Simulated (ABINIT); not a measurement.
# Ta (Im-3m): phonons and their coupling to the electrons, part 3 of 5

Wanted: the coupling constant λ of Ta (Im-3m) at ambient pressure.

ABINIT 10.8.3; DFT PBE, scalar-relativistic, plane waves, PseudoDojo norm-conserving pseudopotentials.

So far. Step 3 (Relaxing the cell and atoms): The volume changes by +1.6 % in this run and stands +1.6 % from the first cell. Step 4 (Self-consistent run for the response): The cell stands at -0.57 GPa: the relaxation ran with a smoothed and higher cutoff, and the difference is a stress of the finite basis. The relaxed cell has a = 3.320 Å (conventional setting).

### 7. Interpolated phonon bands

anaddb transforms the dynamical matrices to force constants and back along the path; points of the mesh come back as solved, but for the sum rule and, in polar crystals, the LO-TO term at Γ; the rest is interpolation.

anaddb.abi reads:

```
ddb_filepath "all_DDB"
output_file "anaddb.abo"
outdata_prefix "anaddb"
ifcflag 1
ngqpt 4 4 4
nqshft 1
q1shft 0.0 0.0 0.0
asr 1
chneut 0
dipdip 0
dipquad 0
quadquad 0
enunit 0
eivec 0
nph1l 62
qph1l 
    0.0 0.0 0.0 1.0
    0.05 -0.05 0.05 1.0
    0.1 -0.1 0.1 1.0
    0.15 -0.15 0.15 1.0
    0.2 -0.2 0.2 1.0
    0.25 -0.25 0.25 1.0
    0.3 -0.3 0.3 1.0
    0.35 -0.35 0.35 1.0
    0.4 -0.4 0.4 1.0
    0.45 -0.45 0.45 1.0
    0.5 -0.5 0.5 1.0
    0.45 -0.45 0.5 1.0
    0.4 -0.4 0.5 1.0
    0.35 -0.35 0.5 1.0
    0.3 -0.3 0.5 1.0
    0.25 -0.25 0.5 1.0
    0.2 -0.2 0.5 1.0
    0.15 -0.15 0.5 1.0
    0.1 -0.1 0.5 1.0
    0.05 -0.05 0.5 1.0
    0.0 0.0 0.5 1.0
    0.0 0.0 0.45 1.0
    0.0 0.0 0.4 1.0
    0.0 0.0 0.35 1.0
    0.0 0.0 0.3 1.0
    0.0 0.0 0.25 1.0
    0.0 0.0 0.2 1.0
    0.0 0.0 0.15 1.0
    0.0 0.0 0.1 1.0
    0.0 0.0 0.05 1.0
    0.0 0.0 0.0 1.0
    0.025 0.025 0.025 1.0
    0.05 0.05 0.05 1.0
    0.075 0.075 0.075 1.0
    0.1 0.1 0.1 1.0
    0.125 0.125 0.125 1.0
    0.15 0.15 0.15 1.0
    0.175 0.175 0.175 1.0
    0.2 0.2 0.2 1.0
    0.225 0.225 0.225 1.0
    0.25 0.25 0.25 1.0
    0.275 0.175 0.275 1.0
    0.3 0.1 0.3 1.0
    0.325 0.025 0.325 1.0
    0.35 -0.05 0.35 1.0
    0.375 -0.125 0.375 1.0
    0.4 -0.2 0.4 1.0
    0.425 -0.275 0.425 1.0
    0.45 -0.35 0.45 1.0
    0.475 -0.425 0.475 1.0
    0.5 -0.5 0.5 1.0
    0.25 0.25 0.25 1.0
    0.225 0.225 0.275 1.0
    0.2 0.2 0.3 1.0
    0.175 0.175 0.325 1.0
    0.15 0.15 0.35 1.0
    0.125 0.125 0.375 1.0
    0.1 0.1 0.4 1.0
    0.075 0.075 0.425 1.0
    0.05 0.05 0.45 1.0
    0.025 0.025 0.475 1.0
    0.0 0.0 0.5 1.0
```

mrgddb.in reads:

```
all_DDB
merged
8
dfpt_gammao_DDB
dfpt_qo_DS1_DDB
dfpt_qo_DS2_DDB
dfpt_qo_DS3_DDB
dfpt_qo_DS4_DDB
dfpt_qo_DS5_DDB
dfpt_qo_DS6_DDB
dfpt_qo_DS7_DDB
```

On the command line:

```
$ mrgddb < mrgddb.in > mrgddb.log
$ OMP_NUM_THREADS=1 anaddb anaddb.abi > anaddb.log
```

Numbers of over 12 decimals in the logs are rounded to 6 here.

anaddb.abo, the main output file:

```text
[banners, grids, parts of the stress and lines that vanish by symmetry left out]
-outvars_anaddb: echo values of input variables ----------------------

 Flags :
[...]
Phonon wavevector (reduced coordinates) :  0.00000  0.00000  0.00000
 Phonon energies in Hartree :
[...]
Phonon frequencies in cm-1    :
-  0.000000E+00  0.000000E+00  0.000000E+00
[...]
Phonon wavevector (reduced coordinates) :  0.05000 -0.05000  0.05000
 Phonon energies in Hartree :
[...]
Phonon frequencies in cm-1    :
-  1.265160E+01  1.265160E+01  4.179532E+01
[...]
Phonon wavevector (reduced coordinates) :  0.10000 -0.10000  0.10000
 Phonon energies in Hartree :
[...]
Phonon frequencies in cm-1    :
-  2.914195E+01  2.914195E+01  8.118123E+01
[...]
Phonon wavevector (reduced coordinates) :  0.15000 -0.15000  0.15000
 Phonon energies in Hartree :
[...]
Phonon frequencies in cm-1    :
-  5.102707E+01  5.102707E+01  1.137116E+02
  Phonon wavevector (reduced coordinates) :  0.20000 -0.20000  0.20000
 Phonon energies in Hartree :
[...]
Phonon frequencies in cm-1    :
-  7.715059E+01  7.715059E+01  1.339708E+02
  Phonon wavevector (reduced coordinates) :  0.25000 -0.25000  0.25000
 Phonon energies in Hartree :
[...]
Phonon frequencies in cm-1    :
-  1.043173E+02  1.043173E+02  1.394905E+02
  Phonon wavevector (reduced coordinates) :  0.30000 -0.30000  0.30000
 Phonon energies in Hartree :
[...]
Phonon frequencies in cm-1    :
-  1.285313E+02  1.285313E+02  1.350250E+02
  Phonon wavevector (reduced coordinates) :  0.35000 -0.35000  0.35000
 Phonon energies in Hartree :
[...]
Phonon frequencies in cm-1    :
-  1.328758E+02  1.465769E+02  1.465769E+02
  Phonon wavevector (reduced coordinates) :  0.40000 -0.40000  0.40000
 Phonon energies in Hartree :
[...]
Phonon frequencies in cm-1    :
-  1.421854E+02  1.573532E+02  1.573532E+02
  Phonon wavevector (reduced coordinates) :  0.45000 -0.45000  0.45000
 Phonon energies in Hartree :
[...]
Phonon frequencies in cm-1    :
-  1.566491E+02  1.621536E+02  1.621536E+02
  Phonon wavevector (reduced coordinates) :  0.50000 -0.50000  0.50000
 Phonon energies in Hartree :
[...]
Phonon frequencies in cm-1    :
-  1.633567E+02  1.633567E+02  1.633567E+02
  Phonon wavevector (reduced coordinates) :  0.45000 -0.45000  0.50000
 Phonon energies in Hartree :
[...]
Phonon frequencies in cm-1    :
-  1.607042E+02  1.619106E+02  1.628174E+02
  Phonon wavevector (reduced coordinates) :  0.40000 -0.40000  0.50000
 Phonon energies in Hartree :
[...]
Phonon frequencies in cm-1    :
-  1.530773E+02  1.578519E+02  1.612508E+02
  Phonon wavevector (reduced coordinates) :  0.35000 -0.35000  0.50000
 Phonon energies in Hartree :
[...]
Phonon frequencies in cm-1    :
-  1.414652E+02  1.519933E+02  1.588045E+02
[...]
Phonon wavevector (reduced coordinates) :  0.17500  0.17500  0.32500
 Phonon energies in Hartree :
[...]
Phonon frequencies in cm-1    :
-  9.809392E+01  1.176419E+02  1.346834E+02
  Phonon wavevector (reduced coordinates) :  0.15000  0.15000  0.35000
 Phonon energies in Hartree :
[...]
Phonon frequencies in cm-1    :
-  9.277496E+01  1.186193E+02  1.372342E+02
  Phonon wavevector (reduced coordinates) :  0.12500  0.12500  0.37500
 Phonon energies in Hartree :
[...]
Phonon frequencies in cm-1    :
-  8.910170E+01  1.213926E+02  1.384650E+02
  Phonon wavevector (reduced coordinates) :  0.10000  0.10000  0.40000
 Phonon energies in Hartree :
[...]
Phonon frequencies in cm-1    :
-  8.712677E+01  1.258274E+02  1.386399E+02
  Phonon wavevector (reduced coordinates) :  0.07500  0.07500  0.42500
 Phonon energies in Hartree :
[...]
Phonon frequencies in cm-1    :
-  8.652425E+01  1.311150E+02  1.381320E+02
  Phonon wavevector (reduced coordinates) :  0.05000  0.05000  0.45000
 Phonon energies in Hartree :
[...]
Phonon frequencies in cm-1    :
-  8.672564E+01  1.360838E+02  1.373603E+02
  Phonon wavevector (reduced coordinates) :  0.02500  0.02500  0.47500
 Phonon energies in Hartree :
[...]
Phonon frequencies in cm-1    :
-  8.713624E+01  1.367123E+02  1.395980E+02
  Phonon wavevector (reduced coordinates) :  0.00000  0.00000  0.50000
 Phonon energies in Hartree :
[...]
Phonon frequencies in cm-1    :
-  8.732491E+01  1.364630E+02  1.408634E+02
-
```

Run time: 0.72 s. Hardware: 1 thread of AMD EPYC 9R14 (Zen 4), shared host.

This step gave:

```
lowest frequency on the path : 0 cm⁻¹
```

Anaddb. The phonon branches at the labelled points (cm⁻¹):

```tsv
point	branch 1	branch 2	branch 3
Γ	0	0	0
H	163	163	163
N	87	136	141
Γ	0	0	0
P	119	119	119
H	163	163	163
jump to P	119	119	119
N	87	136	141
```

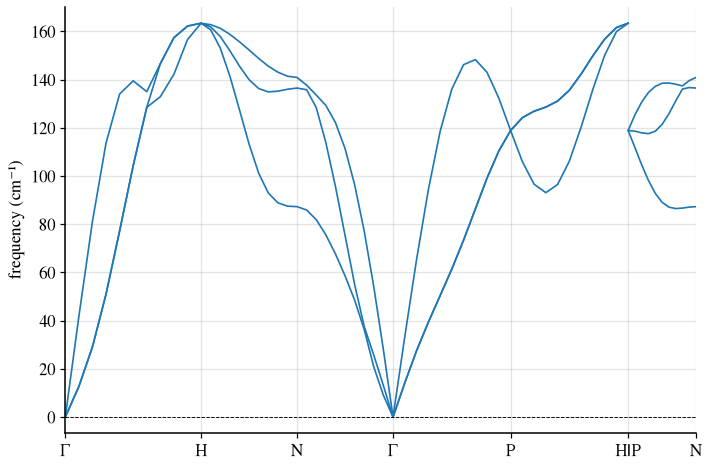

Phonon branches along the path.

All branches are real along the path.

### 8. Sums over the zone

Sums over the zone need many more wavevectors than were solved, so the interpolation is sampled on a dense mesh.

anaddb.abi reads:

```
ddb_filepath "all_DDB"
output_file "anaddb.abo"
outdata_prefix "anaddb"
ifcflag 1
ngqpt 4 4 4
nqshft 1
q1shft 0.0 0.0 0.0
asr 1
chneut 0
dipdip 0
dipquad 0
quadquad 0
prtdos 2
ng2qpt 19 19 19
dosdeltae 4.5563e-06
ntemper 11
temperinc 100.0
tempermin 0.0
```

On the command line:

```
$ OMP_NUM_THREADS=1 anaddb anaddb.abi > anaddb.log
```

anaddb.abo, the main output file:

```text
[banners, grids, parts of the stress and lines that vanish by symmetry left out]
-outvars_anaddb: echo values of input variables ----------------------

 Flags :
     ifcflag         1
 Miscellaneous information :
         asr         1
      chneut         0
 Interatomic Force Constants Inputs :
      dipdip         0
     dipquad         0
    quadquad         0
      ifcana         0
      ifcout         0
 Description of grid 1 :
        brav         1
       ngqpt         4         4         4
      nqshft         1
      q1shft
                     0.00000000E+00  0.00000000E+00  0.00000000E+00
 Phonon DOS information :
   dosdeltae  4.55630000E-06
    dossmear  4.55633525E-06
 Description of grid 2 (Fourier interp. or BZ sampling):
      ng2qpt        19        19        19
      ngrids         4
      q2shft         0.00000000E+00  0.00000000E+00  0.00000000E+00

================================================================================

 read the DDB information and perform some checks

  ==== Info on the Cryst% object ====
 Real(R)+Recip(G) space primitive vectors, cartesian coordinates (Bohr,Bohr^-1):
 R(1)= -3.1365966  3.1365966  3.1365966  G(1)=  0.0000000  0.1594084  0.1594084
 R(2)=  3.1365966 -3.1365966  3.1365966  G(2)=  0.1594084  0.0000000  0.1594084
 R(3)=  3.1365966  3.1365966 -3.1365966  G(3)=  0.1594084  0.1594084  0.0000000
 Unit cell volume ucvol=  1.2343434E+02 bohr^3
 Angles (23,13,12)=  1.09471221E+02  1.09471221E+02  1.09471221E+02 degrees
 Time-reversal symmetry is present
 Reduced atomic positions [iatom, xred, symbol]:
    1)    0.0000000  0.0000000  0.0000000  Ta

 DDB file with 8 blocks has been read.

================================================================================

 Calculation of the interatomic forces

       Homogeneous q point set in the B.Z.
 Grid q points  :       64
  1)   0.00000000E+00  0.00000000E+00  0.00000000E+00
  2)   2.50000000E-01  0.00000000E+00  0.00000000E+00
  3)   5.00000000E-01  0.00000000E+00  0.00000000E+00
  4)  -2.50000000E-01  0.00000000E+00  0.00000000E+00
  5)   0.00000000E+00  2.50000000E-01  0.00000000E+00
  6)   2.50000000E-01  2.50000000E-01  0.00000000E+00
  7)   5.00000000E-01  2.50000000E-01  0.00000000E+00
  8)  -2.50000000E-01  2.50000000E-01  0.00000000E+00
  9)   0.00000000E+00  5.00000000E-01  0.00000000E+00
 10)   2.50000000E-01  5.00000000E-01  0.00000000E+00
 11)   5.00000000E-01  5.00000000E-01  0.00000000E+00
 12)  -2.50000000E-01  5.00000000E-01  0.00000000E+00
 13)   0.00000000E+00 -2.50000000E-01  0.00000000E+00
 14)   2.50000000E-01 -2.50000000E-01  0.00000000E+00
[...]
58)   2.50000000E-01  5.00000000E-01 -2.50000000E-01
 59)   5.00000000E-01  5.00000000E-01 -2.50000000E-01
 60)  -2.50000000E-01  5.00000000E-01 -2.50000000E-01
 61)   0.00000000E+00 -2.50000000E-01 -2.50000000E-01
 62)   2.50000000E-01 -2.50000000E-01 -2.50000000E-01
 63)   5.00000000E-01 -2.50000000E-01 -2.50000000E-01
 64)  -2.50000000E-01 -2.50000000E-01 -2.50000000E-01

 The interatomic forces have been obtained

================================================================================

 Calculation of phonon density of states

 Average speed of sound partial sums:     0.1016431985E-02 (at units)
-                                   =           2.2236 [km/s]

 Debye frequency from partial sums:     0.7957011466E-03 (Ha)
-                                 =     0.5235462040E+01 (THz)
-Debye temperature from partial sums:     0.2512625493E+03 (K)

 Average speed of sound:     0.8243132043E-03 (at units)
-                      =           1.8033 [km/s]

 Debye frequency from DOS:     0.6453033470E-03 (Ha)
-                        =     0.4245892056E+01 (THz)
-Debye temperature from DOS:     0.2037706804E+03 (K)

-
```

It took 0.79 s on 1 thread.

Numbers from this step:

| Quantity | Value |
| --- | --- |
| share of modes beyond 3i cm⁻¹ on the dense interpolated mesh | 0 |
| zero-point energy per atom | 20.72 meV |
| heat capacity at 300 K | 24.32 J/(mol atoms K) |
| vibrational entropy at 300 K | 42.13 J/(mol atoms K) |

The phonon density of states has structure finer than the step of the table below, so its rows give means over 10 cm⁻¹, whole bins alone (the curve runs from -30 to 193 cm⁻¹). Peaks (cm⁻¹: height): 87.0: 0.0551, 139.0: 0.112.

Tetrahedra. Phonon density of states against wavenumber; means over each step:

```tsv
wavenumber (cm⁻¹)	phonon density of states (1/cm⁻¹/cell)
0	8.5e-6
10	3.0e-4
20	0.00127
30	0.00257
40	0.00427
50	0.00645
60	0.00929
70	0.0135
80	0.0225
90	0.0380
100	0.0230
110	0.0217
120	0.0264
130	0.0339
140	0.0755
150	0.0171
160	0.00469
170	0
```

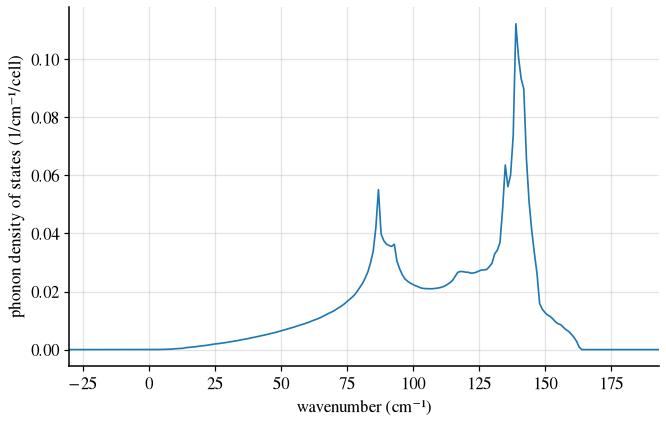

Phonon density of states against wavenumber.

Harmonic thermodynamic functions per atom, summed over the density of states scaled to three modes an atom; melting is ignored. Thermodynamic functions:

```tsv
T (K)	F_vib (meV/atom)	S (J/mol-atom/K)	C_V (J/mol-atom/K)
0	20.72	0	0
50	19.82	5.806	11.61
100	13.81	17.06	20.05
200	-12.52	32.4	23.57
300	-51.46	42.13	24.32
400	-98.93	49.16	24.59
500	-152.8	54.67	24.71
600	-211.9	59.18	24.79
700	-275.3	63	24.83
800	-342.3	66.32	24.85
900	-412.6	69.25	24.87
1000	-485.8	71.87	24.89
```

At 300 K the heat capacity has reached 97 % of the Dulong-Petit value.

### 9. Levels on a dense mesh

The coupling is a sum over pairs of states at the Fermi level and needs a much denser mesh than the density does.

nscf.abi reads:

```
# bands on a dense mesh
iscf -2
getden_filepath "gso_DEN"
tolwfr 1.0d-16
nbdbuf 2
prtwf 1

# basis, mesh and filling
ecut 25.0
ngkpt 36 36 36
nshiftk 1
shiftk 0.0 0.0 0.0
istwfk *1
occopt 7
tsmear 0.01
nband 12
nstep 100
diemac 1000000.0
prtebands 0
prtgsr 0

# cell and atoms
acell 3*1.0 Angstrom
rprim 
    -1.659815452 1.659815452 1.659815452
    1.659815452 -1.659815452 1.659815452
    1.659815452 1.659815452 -1.659815452
ntypat 1
znucl 73
natom 1
typat 1
xred 
    0.0 0.0 0.0
pp_dirpath "./pseudo"
pseudos "Ta.upf"
```

On the command line:

```
$ OMP_NUM_THREADS=1 mpirun -n 4 abinit nscf.abi > nscf.log
```

nscf.abo, the main output file:

```text
[banners, grids, parts of the stress and lines that vanish by symmetry left out]
- input  file    -> nscf.abi
- output file    -> nscf.abo
- root for input  files -> nscfi
[...]
Symmetries : space group Im -3 m (#229); Bravais cI (body-center cubic)
[...]
mpw =         749          nfft =       19683          nkpt =        1240
[...]
== DATASET  1 ==================================================================
[...]
cutoff_energies: {ecut:  25.0, pawecutdg:  -1.0, }
[...]
-outvars: echo values of variables after computation
            acell      1.8897261259E+00  1.8897261259E+00  1.8897261259E+00 Bohr
================================================================================
```

Run time: 57 s. Hardware: 4 MPI ranks; 3.8 min of CPU time.

[end of part 3 of 5]

[Host names and launcher messages were left out of these logs when they were recorded.]

[Logs are printed without paths, hosts, clocks, repeated set-up lines and the standing remarks that a program may print on its own settings, such as how far it seeks lower states.]

[Hosts, paths, dates, database ids (printed as entryN), source tags and the programs' standing remarks are cut or masked in the printed files.]
